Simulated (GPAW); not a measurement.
**Magnetic state of TlCrTe2 from several starts**

A self-consistent run ends on one state, which hangs on the start. Several orders of TlCrTe2 are started in GPAW and their energies compared.

Main program and level: GPAW 26.7.0; LDA with U = 4.38 eV on Cr d; plane waves with GPAW's PAW setups, scalar-relativistic.

### 1. The starting structure

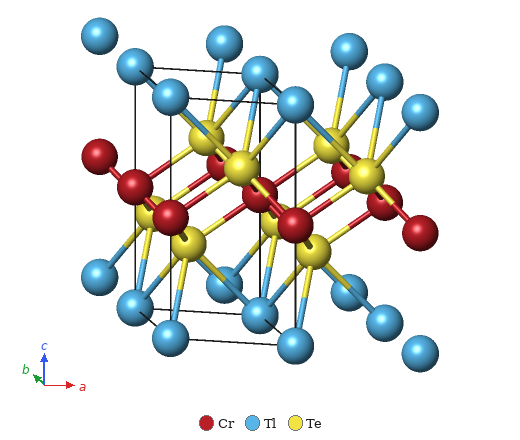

The starting structure, seen slightly off an axis (chromium red, thallium blue, tellurium yellow). 2×2×1 cells are drawn. Bonds to atoms that aren't drawn are left out. Some periodic images of atoms are drawn too.

The cell comes from a database of computed structures and need not be the stable phase.

### 2. Order 1, typed as ferro +

The parallel start comes first: it fits the smallest cell, keeps the most symmetry and shows whether parallel moments form. A Hubbard U of customary size acts on the open shell; it was not fitted to this crystal.

Input file order1.py:

```python
import json
import numpy as np
from ase import Atoms
from ase.parallel import paropen, parprint
from gpaw import GPAW

atoms = Atoms(['Cr', 'Tl', 'Te', 'Te'],
    cell=[[4.10983299, 0.0, 0.0],
         [-2.0549165, 3.55921978, 0.0],
         [0.0, 0.0, 7.94888338]],
    scaled_positions=[[0.0, 0.0, 0.5],
         [0.0, 0.0, 0.0],
         [0.66666667, 0.33333333, 0.68330262],
         [0.33333333, 0.66666667, 0.31669738]],
    pbc=True,
    magmoms=[3.0, 0.0, 0.0, 0.0])
atoms.calc = GPAW(mode={'name': 'pw', 'ecut': 550},
    xc='LDA',
    kpts={'size': (6, 6, 6), 'gamma': True},
    occupations={'name': 'fermi-dirac', 'width': 0.05},
    convergence={'density': 1e-05, 'energy': 1e-05},
    maxiter=200,
    setups={'Cr': ':d,4.38'},
    symmetry={'tolerance': 1e-4},
    txt='order1.txt')
e = atoms.get_potential_energy(force_consistent=True)
res = {'free_energy': e, 'energy_sigma0': atoms.get_potential_energy(), 'fermi_energy': atoms.calc.get_fermi_level()}
res['moments'] = atoms.get_magnetic_moments().tolist()
res['total'] = atoms.get_magnetic_moment()
parprint('site moments (muB):', np.round(res['moments'], 3))
parprint(f"total moment: {res['total']:.3f} muB")
parprint(f'free energy: {e:.6f} eV')
atoms.calc.write('order1.gpw')
with paropen('results.json', 'w') as f:
    json.dump(res, f)
```

Launch:

```console
$ OMP_NUM_THREADS=1 mpirun -n 2 gpaw python order1.py > order1.log
```

Numbers of over 12 decimals in the logs are rounded to 6 here.

Log:

```text
site moments (muB): [ 3.51  -0.022 -0.189 -0.189]
total moment: 3.164 muB
free energy: -20.426973 eV

--- order1.txt ---
Input parameters:
  mode=PW(ecut=550),
  convergence={'density': 1e-05, 'energy': 1e-05},
  kpts=MonkhorstPack(size=(6, 6, 6), gamma=True),
  maxiter=200,
  occupations=Occupations(name='fermi-dirac', width=0.05),
  setups={'Cr': ':d,4.38'},
  symmetry=Symmetry(tolerance=0.0001),
  xc=XC(name='LDA')

Diagonalizing LCAO Hamiltonian
Converting LCAO to pw mode

             Te

       Cr
         Te

       Tl

Atoms  # Å, Bohr magnetons
|   | symbol |         x |        y |        z |    initial magnetic moments |
|---|--------|-----------|----------|----------|-----------------------------|
| 0 |     Cr |  0.000000 | 0.000000 | 3.974442 | ( 0.0000,  0.0000,  3.0000) |
| 1 |     Tl |  0.000000 | 0.000000 | 0.000000 | ( 0.0000,  0.0000,  0.0000) |
| 2 |     Te |  2.054917 | 1.186407 | 5.431493 | ( 0.0000,  0.0000,  0.0000) |
| 3 |     Te | -0.000000 | 2.372813 | 2.517391 | ( 0.0000,  0.0000,  0.0000) |

Unit cell  # Å
| periodic |         x |        y |        z |  lengths |     angles |
|----------|-----------|----------|----------|----------|------------|
|      yes |  4.109833 | 0.000000 | 0.000000 | 4.109833 |  90.000000 |
|      yes | -2.054917 | 3.559220 | 0.000000 | 4.109833 |  90.000000 |
|      yes |  0.000000 | 0.000000 | 7.948883 | 7.948883 | 120.000000 |

Number of symmetries: 12

BZ-sampling:
  Number of BZ points: 216
  Number of IBZ points: 34

  Monkhorst-Pack size: [6, 6, 6]
  Monkhorst-Pack shift: [0.083333, 0.083333, 0.083333]

K-points  # in reciprocal-cell coordinates
|     |                                coordinates |     weight |
|-----|--------------------------------------------|------------|
|   0 | (  0.00000000,   0.00000000,   0.00000000) | 0.00462963 |
|   1 | (  0.00000000,   0.00000000,   0.16666667) | 0.00925926 |
|   2 | (  0.00000000,   0.00000000,   0.33333333) | 0.00925926 |
|   3 | (  0.00000000,   0.00000000,   0.50000000) | 0.00462963 |
|   4 | (  0.16666667,   0.00000000,  -0.33333333) | 0.02777778 |
|   5 | (  0.16666667,   0.00000000,  -0.16666667) | 0.02777778 |
|   6 | (  0.16666667,   0.00000000,   0.00000000) | 0.02777778 |
|   7 | (  0.16666667,   0.00000000,   0.16666667) | 0.02777778 |
|   8 | (  0.16666667,   0.00000000,   0.33333333) | 0.02777778 |
|   9 | (  0.16666667,   0.00000000,   0.50000000) | 0.02777778 |
| ... |                                            |            |
|  33 | (  0.50000000,   0.50000000,   0.50000000) | 0.01388889 |

Plane wave coefficients: 3432
Cutoff: 550.0 eV

Spin-components: 2 (collinear spins)
Bands:           25
Projectors:      22
Spin-degeneracy: 1
Datatype:        complex128

Parallelization:
  kpt:    2
  domain: 1
  band:   1

Density:
  Valence electrons: 31.0
  Components: 2
  Grid points: [24 24 45]
  Charge: 0.0  # |e|

Potential:
  Grid points: [24 24 45]

species:
  Cr:
    name:    Chromium
    Z:       24.0
    valence: 6
    core:    18
    charge:  0.0  # [|e|]
    Hubbard: {U: 4.38,  # eV
              l: 2,
              scale: True}
    compensation charges:
      type: gauss
      rc: 0.35  # [Å]
      lmax: 2
    cutoffs:
      filter: 2.14  # [Å]
      core: 3.04  # [Å]
    projectors
    | kind |    occ | energy [eV] | rcut [Å] |
    |------|--------|-------------|----------|
    |   4s |  1.000 |      -4.191 |    1.164 |
    |   4p |  0.000 |      -1.079 |    1.217 |
    |   3d |  5.000 |      -3.128 |    1.111 |
    |    s |        |      23.021 |    1.164 |
    |    p |        |      26.132 |    1.217 |
    |    d |        |      24.083 |    1.111 |

    Using partial waves for Cr as LCAO basis

  Tl:
    name:    Thallium
    Z:       81.0
    valence: 13
    core:    68
    charge:  0.0  # [|e|]
    compensation charges:
      type: gauss
      rc: 0.38  # [Å]
      lmax: 2
    cutoffs:
      filter: 2.11  # [Å]
      core: 2.55  # [Å]
    projectors
    | kind |    occ | energy [eV] | rcut [Å] |
    |------|--------|-------------|----------|
    |   6s |  2.000 |      -9.777 |    1.212 |
    |   6p |  1.000 |      -2.584 |    1.270 |
    |   5d | 10.000 |     -15.654 |    1.191 |
    |    s |        |      17.435 |    1.212 |
    |    p |        |      24.627 |    1.270 |
    |    d |        |      11.557 |    1.191 |

    Using partial waves for Tl as LCAO basis

  Te:
    name:    Tellurium
    Z:       52.0
    valence: 6
    core:    46
    charge:  0.0  # [|e|]
    compensation charges:
      type: gauss
      rc: 0.36  # [Å]
      lmax: 2
    cutoffs:
      filter: 2.09  # [Å]
      core: 3.17  # [Å]
    projectors
    | kind |    occ | energy [eV] | rcut [Å] |
    |------|--------|-------------|----------|
    |   5s |  2.000 |     -15.337 |    1.180 |
    |   5p |  4.000 |      -6.113 |    1.196 |
    |    s |        |      11.875 |    1.180 |
    |    p |        |      21.098 |    1.196 |
    |    d |        |       0.000 |    1.238 |

    Using partial waves for Te as LCAO basis

Reference energy: -947549.513166  # eV

eigensolver:
  PPCG
  Converge bands: occupied
  niter=2

density mixing:
  MSR1-Mixer
  Pratt-step length: 0.05
  Maximum mixing coefficient: 0.75
  Old densities: 10
  SVD Regularization: 0.005
  Good broyden scale: 1.0
  Trust region scale: 1.0
  Backstep threshold: 4.0
  History deletion threshold: 6.0
  Fourier metric: weight=20.0, sigma=0.015

occupation numbers:
  Fermi-Dirac:
    width: 0.0500  # eV

poisson solver:
  ecut: 4400.0  # eV

xc functional:
  name: None

convergence criteria:
- Maximum integral of absolute [dens]ity change: 1e-05 electrons / valence electron
- Maximum [total energy] change in last 3 cyles: 1e-05 eV / valence electron
- Maximum integral of absolute [eigenst]ate change: 4e-08 eV^2 / valence electron
maximum number of iterations: 200

SCF iterations
|iter     |      energy | eigst |  dens |  magmom |
|---------|-------------|-------|-------|---------|
|iter:   1|       0s |  -21.108783 | +0.06 |       |  +2.9877|
|iter:   2|       9s |  -19.777543 | -1.53 | -0.75 |  +3.0101|
|iter:   3|      18s |  -19.654066 | -1.91 | -0.84 |  +3.1204|
|iter:   4|      27s |  -20.246669 | -2.20 | -1.10 |  +3.2242|
|iter:   5|      36s |  -20.402265 | -1.96 | -1.45 |  +3.2296|
|iter:   6|      45s |  -20.418730 | -3.01 | -1.85 |  +3.2176|
|iter:   7|      54s |  -20.420280 | -3.52 | -2.35 |  +3.1867|
|iter:   8|      63s |  -20.420628 | -4.35 | -2.83 |  +3.1730|
|iter:   9|      72s |  -20.420734 | -4.75 | -3.15 |  +3.1653|
|iter:  10|      81s |  -20.420747c| -5.36 | -3.63 |  +3.1635|
|iter:  11|      90s |  -20.420748c| -6.13 | -4.11 |  +3.1636|
|iter:  12|      99s |  -20.420748c| -6.62 | -4.38 |  +3.1640|
|iter:  13|     108s |  -20.420748c| -6.92 | -4.71 |  +3.1643|
|iter:  14|     117s |  -20.420749c| -7.24 | -4.91 |  +3.1641|
|iter:  15|     125s |  -20.420749c| -7.58c| -5.39c|  +3.1641|

Converged in 15 steps
Energy contributions relative to reference atoms: (reference = -947549.513166)

Energy contributions:
  Kinetic:          29.607302
  Coulomb:         -30.975890
  Zero:              0.331582
  External:          0.000000
  Xc:              -19.377521
  Entropy:          -0.012446
  Spinorbit:         0.000000
  ----------------------------
  Free energy:     -20.426973
  Extrapolated:    -20.420749

dipole moment: (-13.462803, -23.318259, -33.044014)  # |e|*Ang

Total magnetic moment: (0.000000, 0.000000, 3.164100)

Local magnetic moments
|        x |        y |         z |
|----------|----------|-----------|
| 0.000000 | 0.000000 |  3.510406 |  # Cr   0
| 0.000000 | 0.000000 | -0.021886 |  # Tl   1
| 0.000000 | 0.000000 | -0.188705 |  # Te   2
| 0.000000 | 0.000000 | -0.188705 |  # Te   3

Fermi level: 5.569
Eigenvalues  # (at kpt = [0.000, 0.000, 0.000])
| band index |      eig [eV] | occ [0-1] |      eig [eV] | occ [0-1] |
|------------|---------------|-----------|---------------|-----------|
|          0 |        -6.528 |     1.000 |        -6.590 |     1.000 |
|        ... |               |           |               |           |
|          8 |         1.581 |     1.000 |         3.566 |     1.000 |
|          9 |         1.581 |     1.000 |         4.038 |     1.000 |
|         10 |         1.620 |     1.000 |         4.184 |     1.000 |
|         11 |         2.803 |     1.000 |         4.184 |     1.000 |
|         12 |         2.805 |     1.000 |         5.432 |     0.938 |
|         13 |         4.090 |     1.000 |         5.432 |     0.938 |
|         14 |         4.171 |     1.000 |         8.896 |     0.000 |
|         15 |         5.521 |     0.720 |         8.956 |     0.000 |
|         16 |         5.521 |     0.720 |         8.956 |     0.000 |
|         17 |         7.081 |     0.000 |         9.276 |     0.000 |
|         18 |         7.082 |     0.000 |        10.520 |     0.000 |
|         19 |         9.131 |     0.000 |        10.520 |     0.000 |
|         20 |        10.611 |     0.000 |        10.550 |     0.000 |
|         21 |        10.611 |     0.000 |        10.550 |     0.000 |
|         22 |        10.844 |     0.000 |        10.805 |     0.000 |
|        ... |               |           |               |           |
|         24 |        11.721 |     0.000 |        12.418 |     0.000 |

No gap
No difference between direct/indirect transitions
```

It took 2.3 min on 2 MPI ranks of Arm Neoverse N1, shared host; peak memory 0.55 GiB.

Spin moment in the augmentation sphere by atom:

```tsv
atom	spin moment in the augmentation sphere (μB)
Cr1	3.51
Tl2	-0.02
Te3	-0.19
Te4	-0.19
```

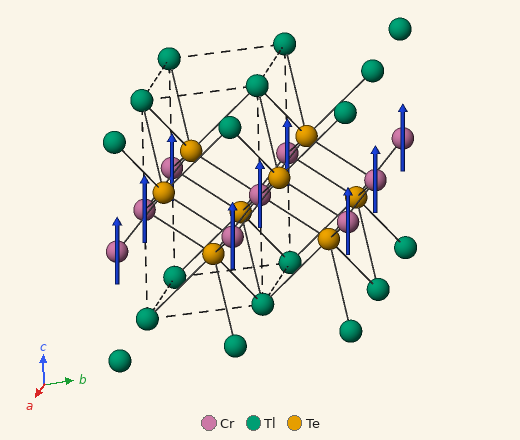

Spin moment in the augmentation sphere as arrows, the longest 3.51 μB. Up and down stand for the sign. Arrows give size and sign along the axis of quantisation, drawn up and down the page. Bonds to atoms that aren't drawn are left out. 2×2×1 cells are drawn. Some periodic images of atoms are drawn too.

Numbers from this step:

```
magnetization : 3.164 μB
final state   : ferromagnetic
```

After 15 cycles the largest moment stands at 3.51 μB.

### 3. Run 2 (antiferro q=(0,1/2,0) +-)

An opposed order shows whether the pairs that it reverses prefer unlike signs.

This order needs a doubled cell of 8 atoms. Its mesh is chosen so that both cells sample the same points.

Input file order2.py:

```python
import json
import numpy as np
from ase import Atoms
from ase.parallel import paropen, parprint
from gpaw import GPAW

atoms = Atoms(['Cr', 'Cr', 'Tl', 'Tl', 'Te', 'Te', 'Te', 'Te'],
    cell=[[4.10983299, 0.0, 0.0],
         [-4.10983299, 7.11843955, 0.0],
         [0.0, 0.0, 7.94888338]],
    scaled_positions=[[0.0, 0.0, 0.5],
         [0.0, 0.5, 0.5],
         [0.0, 0.0, 0.0],
         [0.0, 0.5, 0.0],
         [0.66666667, 0.16666666, 0.68330262],
         [0.66666667, 0.66666667, 0.68330262],
         [0.33333333, 0.33333334, 0.31669738],
         [0.33333333, 0.83333334, 0.31669738]],
    pbc=True,
    magmoms=[3.0, -3.0, 0.0, 0.0, 0.0, 0.0, 0.0, 0.0])
atoms.calc = GPAW(mode={'name': 'pw', 'ecut': 550},
    xc='LDA',
    kpts={'size': (6, 3, 6), 'gamma': True},
    occupations={'name': 'fermi-dirac', 'width': 0.05},
    convergence={'density': 1e-05, 'energy': 1e-05},
    maxiter=200,
    setups={'Cr': ':d,4.38'},
    symmetry={'tolerance': 1e-4},
    txt='order2.txt')
e = atoms.get_potential_energy(force_consistent=True)
res = {'free_energy': e, 'energy_sigma0': atoms.get_potential_energy(), 'fermi_energy': atoms.calc.get_fermi_level()}
res['moments'] = atoms.get_magnetic_moments().tolist()
res['total'] = atoms.get_magnetic_moment()
parprint('site moments (muB):', np.round(res['moments'], 3))
parprint(f"total moment: {res['total']:.3f} muB")
parprint(f'free energy: {e:.6f} eV')
atoms.calc.write('order2.gpw')
with paropen('results.json', 'w') as f:
    json.dump(res, f)
```

Launch:

```console
$ OMP_NUM_THREADS=1 mpirun -n 2 gpaw python order2.py > order2.log
```

Log:

```text
Input parameters:
  mode=PW(ecut=550),
  convergence={'density': 1e-05, 'energy': 1e-05},
  kpts=MonkhorstPack(size=(6, 3, 6), gamma=True),
  maxiter=200,
  occupations=Occupations(name='fermi-dirac', width=0.05),
  setups={'Cr': ':d,4.38'},
  symmetry=Symmetry(tolerance=0.0001),
  xc=XC(name='LDA')

Diagonalizing LCAO Hamiltonian
Converting LCAO to pw mode

               Te

         CrTe     Te

            Cr
              Te

         Tl

            Tl

Atoms  # Å, Bohr magnetons
|   | symbol |         x |        y |        z |    initial magnetic moments |
|---|--------|-----------|----------|----------|-----------------------------|
| 0 |     Cr |  0.000000 | 0.000000 | 3.974442 | ( 0.0000,  0.0000,  3.0000) |
| 1 |     Cr | -2.054916 | 3.559220 | 3.974442 | ( 0.0000,  0.0000, -3.0000) |
| 2 |     Tl |  0.000000 | 0.000000 | 0.000000 | ( 0.0000,  0.0000,  0.0000) |
| 3 |     Tl | -2.054916 | 3.559220 | 0.000000 | ( 0.0000,  0.0000,  0.0000) |
| 4 |     Te |  2.054917 | 1.186407 | 5.431493 | ( 0.0000,  0.0000,  0.0000) |
| 5 |     Te | -0.000000 | 4.745626 | 5.431493 | ( 0.0000,  0.0000,  0.0000) |
| 6 |     Te | -0.000000 | 2.372813 | 2.517391 | ( 0.0000,  0.0000,  0.0000) |
| 7 |     Te | -2.054917 | 5.932033 | 2.517391 | ( 0.0000,  0.0000,  0.0000) |

Number of symmetries: 2

BZ-sampling:
  Number of BZ points: 108
  Number of IBZ points: 56

  Monkhorst-Pack size: [6, 3, 6]
  Monkhorst-Pack shift: [0.083333, 0.0, 0.083333]

Plane wave coefficients: 6864
Cutoff: 550.0 eV

Spin-components: 2 (collinear spins)
Bands:           42
Projectors:      44
Spin-degeneracy: 1
Datatype:        complex128

Parallelization:
  kpt:    2
  domain: 1
  band:   1

Density:
  Valence electrons: 62.0
  Components: 2
  Grid points: [24 45 45]
  Charge: 0.0  # |e|

Potential:
  Grid points: [24 45 45]

[... setups left out ...]
Reference energy: -1895099.026332  # eV

convergence criteria:
- Maximum integral of absolute [dens]ity change: 1e-05 electrons / valence electron
- Maximum [total energy] change in last 3 cyles: 1e-05 eV / valence electron
- Maximum integral of absolute [eigenst]ate change: 4e-08 eV^2 / valence electron
maximum number of iterations: 200

SCF iterations
|iter     |      energy | eigst |  dens |  magmom |
|---------|-------------|-------|-------|---------|
|iter:   1|       0s |  -42.180093 | +0.23 |       |  +0.0000|
|iter:   2|      55s |  -39.445932 | -1.19 | -0.76 |  +0.0000|
|iter:   3|     108s |  -39.327200 | -1.08 | -0.87 |  -0.0000|
|iter:   4|     162s |  -40.445569 | -1.33 | -1.14 |  -0.0000|
|iter:   5|     215s |  -40.665111 | -1.72 | -1.53 |  +0.0001|
|iter:   6|     269s |  -40.735225 | -2.29 | -1.91 |  -0.0003|
|iter:   7|     322s |  -40.740251 | -2.97 | -2.40 |  +0.0014|
|iter:   8|     375s |  -40.740746 | -3.70 | -2.81 |  -0.0020|
|iter:   9|     430s |  -40.740666c| -3.97 | -2.85 |  +0.0000|
|iter:  10|     485s |  -40.740809c| -4.30 | -3.27 |  -0.0000|
|iter:  11|     539s |  -40.740847c| -4.83 | -3.62 |  -0.0001|
|iter:  12|     592s |  -40.740863c| -5.26 | -3.93 |  -0.0000|
|iter:  13|     646s |  -40.740881c| -5.54 | -4.23 |  -0.0000|
[...]
|iter:  22|    1136s |  -40.741081c| -5.14 | -4.24 |  +0.0000|
|iter:  23|    1191s |  -40.741054c| -5.91 | -4.30 |  +0.0000|
|iter:  24|    1246s |  -40.741170c| -5.52 | -4.32 |  +0.0001|
|iter:  25|    1301s |  -40.741269c| -5.26 | -4.39 |  +0.0001|
```

Run time: 23 min. Hardware: 2 MPI ranks; peak memory 1.2 GiB.

The run was cut off at its time limit.

It was cut off while still iterating. More time helps where the residual falls; where it has stalled, the mixing must change.

### 4. Order 3, typed as no spin polarisation

A run without seeds gives the energy of the state without moments.

Input file nospin.py:

```python
import json
import numpy as np
from ase import Atoms
from ase.parallel import paropen, parprint
from gpaw import GPAW

atoms = Atoms(['Cr', 'Tl', 'Te', 'Te'],
    cell=[[4.10983299, 0.0, 0.0],
         [-2.0549165, 3.55921978, 0.0],
         [0.0, 0.0, 7.94888338]],
    scaled_positions=[[0.0, 0.0, 0.5],
         [0.0, 0.0, 0.0],
         [0.66666667, 0.33333333, 0.68330262],
         [0.33333333, 0.66666667, 0.31669738]],
    pbc=True)
atoms.calc = GPAW(mode={'name': 'pw', 'ecut': 550},
    xc='LDA',
    kpts={'size': (6, 6, 6), 'gamma': True},
    occupations={'name': 'fermi-dirac', 'width': 0.05},
    convergence={'density': 1e-05, 'energy': 1e-05},
    maxiter=200,
    setups={'Cr': ':d,4.38'},
    symmetry={'tolerance': 1e-4},
    txt='nospin.txt')
e = atoms.get_potential_energy(force_consistent=True)
res = {'free_energy': e, 'energy_sigma0': atoms.get_potential_energy(), 'fermi_energy': atoms.calc.get_fermi_level()}
parprint(f'free energy: {e:.6f} eV')
atoms.calc.write('nospin.gpw')
with paropen('results.json', 'w') as f:
    json.dump(res, f)
```

Launch:

```console
$ OMP_NUM_THREADS=1 mpirun -n 2 gpaw python nospin.py > nospin.log
```

Log:

```text
free energy: -17.188795 eV

--- nospin.txt ---
Input parameters:
  mode=PW(ecut=550),
  convergence={'density': 1e-05, 'energy': 1e-05},
  kpts=MonkhorstPack(size=(6, 6, 6), gamma=True),
  maxiter=200,
  occupations=Occupations(name='fermi-dirac', width=0.05),
  setups={'Cr': ':d,4.38'},
  symmetry=Symmetry(tolerance=0.0001),
  xc=XC(name='LDA')

Diagonalizing LCAO Hamiltonian
Converting LCAO to pw mode

[...]
|          0 |        -6.595 |     2.000 |
|        ... |               |           |
|          6 |        -5.309 |     2.000 |
|          7 |        -1.517 |     2.000 |
|          8 |         3.456 |     2.000 |
|          9 |         3.500 |     2.000 |
[...]
|         19 |         9.144 |     0.000 |
|         20 |        10.547 |     0.000 |
|         21 |        10.547 |     0.000 |
|         22 |        10.861 |     0.000 |

No gap
No difference between direct/indirect transitions

[key lines of the parts left out:]
Free energy:     -17.188795
Converged in 28 steps
dipole moment: (-13.497682, -23.378671, -33.040173)  # |e|*Ang
Fermi level: 5.135
```

Run time: 2 min. Hardware: 2 MPI ranks; peak memory 0.46 GiB; 4.1 min of CPU time.

Read from the output:

```
final state : non-magnetic (no spin polarisation)
```

It lies 3238 meV a seeded atom over the first start.

### 5. Ranking

These are free energies at a smearing of 0.05 eV, so its entropy term is in the differences. They are divided by the number of seeded atoms, so that cells of unlike size compare. Wavevectors q in the names are fractions of the reciprocal vectors of the first run's cell.

Orders:

```tsv
start	final state	typed order kept	energy over the lowest (meV a seeded atom)	largest site moment (μB)	net moment (μB a primitive cell)	mesh matched	CPU time (s)
ferro +	ferromagnetic	yes	0	3.51	3.164	yes	279.7
no spin polarisation	non-magnetic	-	3238	0	0	yes	245.7
```

### 6. What came out

```
lower run                               : with moments
largest site moment                     : 3.51 μB
next state                              : non-magnetic, 3238 meV a seeded atom higher
run without spin seeds, over the lowest : 3238 meV a seeded atom
```

What this shows: No opposed order could be compared. The parallel start holds moments up to 3.51 μB. 1 start gave no converged result and is missing from the ranking; where cut off, the energy had nearly settled, +50.1 meV a seeded atom from the lowest. Under a U a spinless open shell is left with part-filled orbitals, which the U penalises, so its energy is no clean measure of what the moments gain. No antiferromagnetic order was obtained, so the session says nothing on how the moments order. The net moment is no whole number, as in a metal, where a U can create or inflate moments that the crystal lacks.

[Logs and program files are shortened in this print: banners, set-up blocks, solver, clock and traceback lines can be left out without a mark of their own.]

[Logs are printed without paths, hosts, clocks, repeated set-up lines and the standing remarks that a program may print on its own settings, such as how far it seeks lower states.]

[Hosts, paths, dates, database ids (printed as entryN), source tags and the programs' standing remarks are cut or masked in the printed files.]

[Where a cell is said to come from a database of computed structures, the database is the Materials Project.]
